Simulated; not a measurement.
**AlH (singlet): one geometry, many settings at distance Al1–H2 = 1.332 Å**

Aim: run AlH (singlet) at one geometry under a spread of methods and options, and see what each costs and gives.

The runs use an electronic-structure code, Gaussian basis; the settings change from run to run.

17 further runs of the same task are left out: 10 that didn't finish, 7 set aside as unsound or not needed.

## Step 1: What is computed

The geometry derives from a PBE0/def2-TZVP stationary point (not a proven minimum). One bond is set to the value named and the two fragments are kept rigid.

2 atoms, charge 0, spin multiplicity 1.

Atoms are counted from 1 here; the program's logs count them from 0.

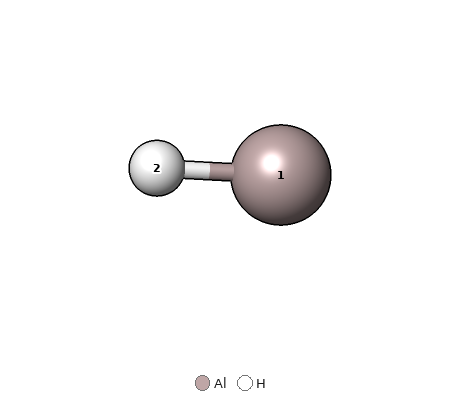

The geometry (aluminium light grey, hydrogen white); atoms are numbered from 1 in the order of the file.

## Step 2: NEVPT4(SD)(4,5)/6-31G*

Contents of in.yaml:

```yaml
crystal:
  periodic: [false, false, false]
  atoms:
    - {symbol: Al, position_ang: [0.000000, 0.000000, 0.000000]}
    - {symbol: H, position_ang: [0.000000, 0.000000, 1.332000]}
basis:
  gaussian: {orbitals: "6-31G*"}
correlation: {method: fic_nevpt4_sd, electrons: outside_noble_gas, active_space: {window: {electrons: 4, orbitals: 5}}}
```

Launch:

```
dft run in.yaml --threads 1 --pin off --events-out ev --progress --plain --max-ram 2393MiB
```

Log:

```text
Functional definition: HF
  name "HF"
  cite "Fock, Z. Phys. 61, 126 (1930) doi:10.1007/BF01340294"
  parent pbe
  exchange = exact_x
  correlation = 0
197 factors; integrals over basis functions are off by at most 4.8e-4 eV
mean field evaluation 1: about -6595.9809 eV, gradient 5.7e0 eV
mean field evaluation 2: about -6595.9846 eV, gradient 5.8e0 eV
mean field evaluation 4: about -6596.1705 eV, gradient 2.1e-1 eV
mean field evaluation 8: about -6596.1708 eV, gradient 1.1e-4 eV
mean field -6596.17084951 eV, -242.4048076741 hartree, gradient 1.9e-6 eV, S^2 0.000000; 0 other end points of the search recorded, 0 dependent functions left out; unrestricted orbitals would lower it
reference -6596.17084951 eV, -242.4048076741 hartree; 7, 7 occupied and 14, 14 virtual orbitals, 197 factors
state -6597.27339695 eV, -242.4453255455 hartree
state -6597.27339695 eV, -242.4453255455 hartree; corrected -6597.76266129 eV, -242.4633056783 hartree
Total energy: -6597.76266129 eV, -242.4633056783 hartree
```

Run time: 0.36 s. Hardware: 1 thread of Arm Neoverse V2, shared host.

From the report: 28 determinants; active occupations 1.99, 1.87, 0.06, 0.06, 0.01.

## Step 3: NEVPT2(2,10)/cc-pVDZ

Contents of in.yaml:

```yaml
crystal:
  periodic: [false, false, false]
  atoms:
    - {symbol: Al, position_ang: [0.000000, 0.000000, 0.000000]}
    - {symbol: H, position_ang: [0.000000, 0.000000, 1.332000]}
basis:
  gaussian: {orbitals: cc-pVDZ}
correlation: {method: sc_nevpt2, electrons: valence, active_space: {window: {electrons: 2, orbitals: 10}, states: [{multiplicity: 1, weights: [1, 1, 1]}], root: 1}}
output: {forces: true}
```

Launched as before.

Log, cut to the lines that bear on the results:

```text
Functional definition: HF
  name "HF"
  cite "Fock, Z. Phys. 61, 126 (1930) doi:10.1007/BF01340294"
  parent pbe
[...]
402 factors; integrals over basis functions are off by at most 1.4e-7 eV
[...]
mean field -6596.63050137 eV, -242.4216995686 hartree, gradient 9.3e-7 eV, S^2 0.000000; 0 other end points of the search recorded, 0 dependent functions left out; unrestricted orbitals would lower it
reference -6596.63050137 eV, -242.4216995686 hartree; 7, 7 occupied and 16, 16 virtual orbitals, 402 factors
state -6597.47101315 eV, -242.4525878070 hartree
state -6594.23201817 eV, -242.3335569367 hartree
state -6594.17756673 eV, -242.3315558832 hartree
state -6597.47101315 eV, -242.4525878070 hartree; corrected -6598.37062206 eV, -242.4856478244 hartree
state -6594.23201817 eV, -242.3335569367 hartree; corrected -6595.25250167 eV, -242.3710590138 hartree
state -6594.17756673 eV, -242.3315558832 hartree; corrected -6595.23795985 eV, -242.3705246115 hartree
[...]
Total energy: -6595.25250167 eV, -242.3710590138 hartree
Atom 0 at     0.000000     0.000000     0.000000 Å, force     0.000000    -0.000000    -5.742545 eV/Å
Atom 1 at     0.000000     0.000000     1.332000 Å, force    -0.000000     0.000000     5.742545 eV/Å
Dipole moment:     0.000000     0.000000    -0.100904 e Å
```

Wall time 1.1 s (1 thread of Arm Neoverse V2, shared host).

From the report: 50 determinants; active occupations (of the averaged states) 1.27, 0.34, 0.34, 0.01, 0.01, 0.01, 0.01, 0.01, 0.00, 0.00.

## Step 4: CISD/STO-3G

Contents of in.yaml:

```yaml
crystal:
  periodic: [false, false, false]
  atoms:
    - {symbol: Al, position_ang: [0.000000, 0.000000, 0.000000]}
    - {symbol: H, position_ang: [0.000000, 0.000000, 1.332000]}
basis:
  gaussian: {orbitals: STO-3G}
correlation: {active_space: {ras: {orbitals: [2, 0, 3], electrons: 4, max_holes: 2, max_particles: 2}, fixed_orbitals: true}}
scf: {lower_state_search: off}
```

Same command.

Log:

```text
Functional definition: HF
  name "HF"
  cite "Fock, Z. Phys. 61, 126 (1930) doi:10.1007/BF01340294"
  parent pbe
  exchange = exact_x
  correlation = 0
these checks for a lower state are left out or cut short: stability, starts, cluster_reference, orbital_swaps, neighbouring_geometries, increment
103 factors; integrals over basis functions are off by at most 1.4e-5 eV
mean field evaluation 1: about -6516.2038 eV, gradient 6.4e0 eV
mean field evaluation 2: about -6516.2059 eV, gradient 6.4e0 eV
mean field evaluation 4: about -6516.4236 eV, gradient 1.1e-1 eV
mean field evaluation 8: about -6516.4236 eV, gradient 3.5e-6 eV
mean field -6516.42355177 eV, -239.4741485369 hartree, gradient 3.5e-6 eV, S^2 0.000000; 0 other end points of the search recorded, 0 dependent functions left out
reference -6516.42355177 eV, -239.4741485369 hartree; 7, 7 occupied and 3, 3 virtual orbitals, 103 factors
state -6517.43702045 eV, -239.5113928242 hartree
Total energy: -6517.43702045 eV, -239.5113928242 hartree
Checks for a lower state left out: stability, starts, cluster_reference, orbital_swaps, neighbouring_geometries, increment
```

It took 0.06 s on 1 thread of Arm Neoverse V2, shared host.

From the report: 17 determinants.

## Step 5: CCSDT(Q) on UHF/6-31G*

Contents of in.yaml:

```yaml
crystal:
  periodic: [false, false, false]
  atoms:
    - {symbol: Al, position_ang: [0.000000, 0.000000, 0.000000]}
    - {symbol: H, position_ang: [0.000000, 0.000000, 1.332000]}
basis:
  gaussian: {orbitals: "6-31G*"}
magnetization: {spin_polarized: true, initial_magnetization: 0}
correlation: {method: ccsdt_q, electrons: outside_noble_gas}
output: {forces: true}
```

Launched as before.

Log, cut to the lines that bear on the results:

```text
Functional definition: HF
  name "HF"
  cite "Fock, Z. Phys. 61, 126 (1930) doi:10.1007/BF01340294"
  parent pbe
[...]
320 factors; integrals over basis functions are off by at most 9.3e-8 eV
[...]
mean field -6596.19685726 eV, -242.4057634414 hartree, gradient 3.2e-6 eV, S^2 0.225378; 6 other end points of the search recorded, 0 dependent functions left out
determinant -6596.19685726 eV, -242.4057634414 hartree, with singles and doubles -6597.78689760 eV, -242.4641963461 hartree
determinant -6594.34046810 eV, -242.3375423981 hartree, with singles and doubles -6595.92098421 eV, -242.3956252939 hartree
determinant -6596.17086849 eV, -242.4048083716 hartree, with singles and doubles -6597.79626700 eV, -242.4645406652 hartree
determinant -6596.19685726 eV, -242.4057634414 hartree, with singles and doubles -6597.79510051 eV, -242.4644977978 hartree
determinant -6596.17086849 eV, -242.4048083716 hartree, with singles and doubles -6597.79639038 eV, -242.4645451994 hartree
5 core orbitals not correlated: weight in the atoms' cores, before any rotation towards them, 1.000 or more for the frozen orbitals, at most 0.000 for the correlated occupied ones
reference -6596.17086849 eV, -242.4048083716 hartree; 2, 2 occupied and 14, 14 virtual orbitals, 320 factors
second order -1.12496635 eV of doubles, -0.00000000 eV of singles
cycle   1  -1.43234864 eV  change   -3.1e-1 eV  update   6.4e-2
[...]
cycle  11  -1.65361076 eV  change    1.7e-7 eV  update   2.1e-7
perturbative correction -0.00084200 eV, -0.0000309430 hartree
[...]
Total energy: -6597.82532125 eV, -242.4656083892 hartree
Atom 0 at     0.000000     0.000000     0.000000 Å, force     0.000000     0.000000    -7.052092 eV/Å
Atom 1 at     0.000000     0.000000     1.332000 Å, force     0.000000    -0.000000     7.052092 eV/Å
Dipole moment:    -0.000000    -0.000000     0.267065 e Å
```

Run time: 1.8 s. Hardware: 1 thread of Arm Neoverse V2, shared host.

From the report: ⟨S²⟩ of the determinant 0.000 (pure singlet: 0.00); correlation -1.6545 eV; T1 0.016; largest double amplitude 0.11.

## Step 6: CCSDT(Q) on RHF/cc-pVTZ-DK

Contents of in.yaml:

```yaml
crystal:
  periodic: [false, false, false]
  atoms:
    - {symbol: Al, position_ang: [0.000000, 0.000000, 0.000000]}
    - {symbol: H, position_ang: [0.000000, 0.000000, 1.332000]}
basis:
  gaussian: {orbitals: cc-pVTZ-DK}
magnetization: {spin_polarized: false}
correlation: {method: ccsdt_q, electrons: outside_noble_gas}
scf: {lower_state_search: off}
```

The command is unchanged.

Log, cut to the lines that bear on the results:

```text
Functional definition: HF
  name "HF"
  cite "Fock, Z. Phys. 61, 126 (1930) doi:10.1007/BF01340294"
  parent pbe
[...]
516 factors; integrals over basis functions are off by at most 1.8e-7 eV
[...]
mean field -6608.70498985 eV, -242.8654288359 hartree, gradient 1.0e-6 eV, S^2 0.000000; 0 other end points of the search recorded, 0 dependent functions left out
5 core orbitals not correlated: weight in the atoms' cores, before any rotation towards them, 1.000 or more for the frozen orbitals, at most 0.000 for the correlated occupied ones
reference -6608.70498985 eV, -242.8654288359 hartree; 2, 2 occupied and 41, 41 virtual orbitals, 516 factors
second order -1.70635262 eV of doubles, -0.00000000 eV of singles
cycle   1  -2.05160900 eV  change   -3.5e-1 eV  update   6.5e-2
[...]
cycle  12  -2.29840256 eV  change    7.7e-9 eV  update   2.1e-7
perturbative correction -0.00118890 eV, -0.0000436912 hartree
Total energy: -6611.00458131 eV, -242.9499372632 hartree
Relativity: scalar
Checks for a lower state left out: stability, starts, cluster_reference, orbital_swaps, neighbouring_geometries, increment
```

Wall time 1.1 s (1 thread of Arm Neoverse V2, shared host).

From the report: correlation -2.2996 eV; T1 0.013; largest double amplitude 0.11.

## Step 7: CCSD on RHF/cc-pVQZ

Contents of in.yaml:

```yaml
crystal:
  periodic: [false, false, false]
  atoms:
    - {symbol: Al, position_ang: [0.000000, 0.000000, 0.000000]}
    - {symbol: H, position_ang: [0.000000, 0.000000, 1.332000]}
basis:
  gaussian: {orbitals: cc-pVQZ}
magnetization: {spin_polarized: false}
correlation: {method: ccsd, electrons: outside_noble_gas}
output: {forces: true}
```

Launched as before.

Log, cut to the lines that bear on the results:

```text
Functional definition: HF
  name "HF"
  cite "Fock, Z. Phys. 61, 126 (1930) doi:10.1007/BF01340294"
  parent pbe
[...]
528 factors; integrals over basis functions are off by at most 7.8e-4 eV
[...]
mean field -6596.93130812 eV, -242.4327540126 hartree, gradient 3.0e-6 eV, S^2 0.000000; 0 other end points of the search recorded, 0 dependent functions left out; unrestricted orbitals would lower it
5 core orbitals not correlated: weight in the atoms' cores, before any rotation towards them, 1.000 or more for the frozen orbitals, at most 0.000 for the correlated occupied ones
reference -6596.93130812 eV, -242.4327540126 hartree; 2, 2 occupied and 82, 82 virtual orbitals, 528 factors
second order -1.80528500 eV of doubles, -0.00000000 eV of singles
cycle   1  -2.10930029 eV  change   -3.0e-1 eV  update   6.2e-2
[...]
cycle  10  -2.31336432 eV  change   -2.0e-6 eV  update   1.6e-6
[...]
Total energy: -6599.24467244 eV, -242.5177685835 hartree
Atom 0 at     0.000000     0.000000     0.000000 Å, force    -0.000000    -0.000000    -6.577696 eV/Å
Atom 1 at     0.000000     0.000000     1.332000 Å, force     0.000000     0.000000     6.577696 eV/Å
Dipole moment:     0.000000    -0.000000     0.213880 e Å
```

It took 4 s on 1 thread of Arm Neoverse V2, shared host; peak memory 0.27 GiB.

From the report: correlation -2.3134 eV; T1 0.014; largest double amplitude 0.09.

## Step 8: BCCD(T) on UHF/def2-TZVP

Contents of in.yaml:

```yaml
crystal:
  periodic: [false, false, false]
  atoms:
    - {symbol: Al, position_ang: [0.000000, 0.000000, 0.000000]}
    - {symbol: H, position_ang: [0.000000, 0.000000, 1.332000]}
basis:
  gaussian: {orbitals: def2-TZVP}
magnetization: {spin_polarized: true, initial_magnetization: 0}
hamiltonian: {pseudopotentials: {relativity: scalar}}
correlation: {method: bccd_t, electrons: valence}
output: {forces: true}
```

Same command.

Log, cut to the lines that bear on the results:

```text
Functional definition: HF
  name "HF"
  cite "Fock, Z. Phys. 61, 126 (1930) doi:10.1007/BF01340294"
  parent pbe
[...]
278 factors; integrals over basis functions are off by at most 9.0e-4 eV
[...]
mean field -6607.58450378 eV, -242.8242517324 hartree, gradient 9.7e-6 eV, S^2 0.284967; 7 other end points of the search recorded, 0 dependent functions left out
determinant -6607.58450378 eV, -242.8242517324 hartree, with singles and doubles -6609.73182209 eV, -242.9031642245 hartree
determinant -6605.70410608 eV, -242.7551483914 hartree, with singles and doubles -6607.69594913 eV, -242.8283472733 hartree
5 core orbitals not correlated: weight in the atoms' cores, before any rotation towards them, 1.000 or more for the frozen orbitals, at most 0.000 for the correlated occupied ones
reference -6607.58450378 eV, -242.8242517324 hartree; 2, 2 occupied and 36, 36 virtual orbitals, 278 factors
second order -1.39348890 eV of doubles, -0.00000000 eV of singles
cycle   1  -2.15759324 eV  change   -1.5e-1 eV  update   3.9e-2
[...]
cycle  15  -2.11608181 eV  change   -1.1e-8 eV  update   3.3e-7
perturbative correction -0.03420312 eV, -0.0012569416 hartree
[...]
Total energy: -6609.73478872 eV, -242.9032732463 hartree
Relativity: scalar
Atom 0 at     0.000000     0.000000     0.000000 Å, force    -0.000000     0.000000    -6.519957 eV/Å
Atom 1 at     0.000000     0.000000     1.332000 Å, force     0.000000    -0.000000     6.519957 eV/Å
Dipole moment:     0.000000    -0.000000     0.213714 e Å
```

It took 1.8 s on 1 thread of Arm Neoverse V2, shared host.

From the report: ⟨S²⟩ of the determinant 0.285 (pure singlet: 0.00); correlation -2.1503 eV; largest double amplitude 0.11.

## Step 9: CCSDT(Q)/B on UHF/def2-SVP

Contents of in.yaml:

```yaml
crystal:
  periodic: [false, false, false]
  atoms:
    - {symbol: Al, position_ang: [0.000000, 0.000000, 0.000000]}
    - {symbol: H, position_ang: [0.000000, 0.000000, 1.332000]}
basis:
  gaussian: {orbitals: def2-SVP}
magnetization: {spin_polarized: true, initial_magnetization: 0}
correlation: {method: ccsdt_q_b, electrons: valence}
accuracy: high
```

The command is unchanged.

Log, cut to the lines that bear on the results:

```text
Functional definition: HF
  name "HF"
  cite "Fock, Z. Phys. 61, 126 (1930) doi:10.1007/BF01340294"
  parent pbe
[...]
352 factors; integrals over basis functions are off by at most 3.9e-9 eV
[...]
mean field -6594.47364768 eV, -242.3424366574 hartree, gradient 1.8e-8 eV, S^2 0.228381; 7 other end points of the search recorded, 0 dependent functions left out
determinant -6594.47364768 eV, -242.3424366574 hartree, with singles and doubles -6596.38107870 eV, -242.4125334545 hartree
determinant -6592.58617595 eV, -242.2730733508 hartree, with singles and doubles -6594.41898960 eV, -242.3404280099 hartree
determinant -6594.44725751 eV, -242.3414668366 hartree, with singles and doubles -6596.38879969 eV, -242.4128171958 hartree
determinant -6594.47364768 eV, -242.3424366574 hartree, with singles and doubles -6596.38734410 eV, -242.4127637039 hartree
determinant -6594.44725751 eV, -242.3414668366 hartree, with singles and doubles -6596.38900884 eV, -242.4128248817 hartree
5 core orbitals not correlated: weight in the atoms' cores, before any rotation towards them, 1.000 or more for the frozen orbitals, at most 0.000 for the correlated occupied ones
reference -6594.44725751 eV, -242.3414668366 hartree; 2, 2 occupied and 16, 16 virtual orbitals, 352 factors
second order -1.38329727 eV of doubles, -0.00000000 eV of singles
cycle   1  -1.73889273 eV  change   -3.6e-1 eV  update   6.5e-2
[...]
cycle  18  -1.97168243 eV  change  -1.4e-11 eV  update  3.7e-10
perturbative correction -0.00069041 eV, -0.0000253723 hartree
Total energy: -6596.41963035 eV, -242.4139502017 hartree
```

Run time: 1.1 s. Hardware: 1 thread of Arm Neoverse V2, shared host.

From the report: ⟨S²⟩ of the determinant 0.000 (pure singlet: 0.00); correlation -1.9724 eV; T1 0.015; largest double amplitude 0.12.

## Step 10: BCCD(T) on RHF/def2-TZVP

Contents of in.yaml:

```yaml
crystal:
  periodic: [false, false, false]
  atoms:
    - {symbol: Al, position_ang: [0.000000, 0.000000, 0.000000]}
    - {symbol: H, position_ang: [0.000000, 0.000000, 1.332000]}
basis:
  gaussian: {orbitals: def2-TZVP}
magnetization: {spin_polarized: false}
hamiltonian: {pseudopotentials: {relativity: scalar}}
correlation: {method: bccd_t, electrons: outside_noble_gas}
output: {forces: true}
```

The command is unchanged.

Log, cut to the lines that bear on the results:

```text
Functional definition: HF
  name "HF"
  cite "Fock, Z. Phys. 61, 126 (1930) doi:10.1007/BF01340294"
  parent pbe
[...]
278 factors; integrals over basis functions are off by at most 9.0e-4 eV
[...]
mean field -6607.54153617 eV, -242.8226727017 hartree, gradient 6.0e-7 eV, S^2 0.000000; 0 other end points of the search recorded, 0 dependent functions left out; unrestricted orbitals would lower it
5 core orbitals not correlated: weight in the atoms' cores, before any rotation towards them, 1.000 or more for the frozen orbitals, at most 0.000 for the correlated occupied ones
reference -6607.54153617 eV, -242.8226727017 hartree; 2, 2 occupied and 36, 36 virtual orbitals, 278 factors
second order -1.59243158 eV of doubles, -0.00000000 eV of singles
cycle   1  -1.95670418 eV  change   -3.6e-1 eV  update   6.4e-2
[...]
cycle   9  -2.15968672 eV  change    3.5e-6 eV  update   3.6e-6
perturbative correction -0.03418842 eV, -0.0012564014 hartree
[...]
Total energy: -6609.73541131 eV, -242.9032961261 hartree
Relativity: scalar
Atom 0 at     0.000000     0.000000     0.000000 Å, force    -0.000000     0.000000    -6.519022 eV/Å
Atom 1 at     0.000000     0.000000     1.332000 Å, force     0.000000     0.000000     6.519022 eV/Å
Dipole moment:    -0.000000    -0.000000     0.213228 e Å
```

It took 0.6 s on 1 thread of Arm Neoverse V2, shared host.

From the report: correlation -2.1939 eV; largest double amplitude 0.11.

## Step 11: All runs side by side

Where basis and cores are those of an earlier FCI/cc-pVQZ run (-6599.2945 eV), and the state is the same kind, the miss against it is given.

| level | correlated | functions | energy (eV) | from FCI (meV) | time |
| --- | --- | --- | --- | --- | --- |
| NEVPT4(SD)(4,5)/6-31G* | outside noble gas | 21 | -6597.7627 |  | 0.36 s |
| NEVPT2(2,10)/cc-pVDZ (excited root 1 of an average) | valence | 23 | -6595.2525 |  | 1.1 s |
| CISD/STO-3G | outside noble gas | 10 | -6517.4370 |  | 0.06 s |
| CCSDT(Q) on UHF/6-31G* | outside noble gas | 21 | -6597.8253 |  | 1.8 s |
| CCSDT(Q) on RHF/cc-pVTZ-DK | outside noble gas | 48 | -6611.0046 |  | 1.1 s |
| CCSD on RHF/cc-pVQZ | outside noble gas | 89 | -6599.2447 | 49.8 | 4 s |
| BCCD(T) on UHF/def2-TZVP (relativity set) | valence | 43 | -6609.7348 |  | 1.8 s |
| CCSDT(Q)/B on UHF/def2-SVP | valence | 23 | -6596.4196 |  | 1.1 s |
| BCCD(T) on RHF/def2-TZVP (relativity set) | outside noble gas | 43 | -6609.7354 |  | 0.6 s |

## Step 12: Outcome

```
quantity                     value
    runs                         9
quickest       CISD/STO-3G, 0.06 s
 slowest  CCSD on RHF/cc-pVQZ, 4 s
```

**Reading.** Total energies in different bases, with other cores or another treatment of relativity can't be set against each other. CCSD on RHF/cc-pVQZ took 66 times as long as CISD/STO-3G; the jobs differ in more than the method.
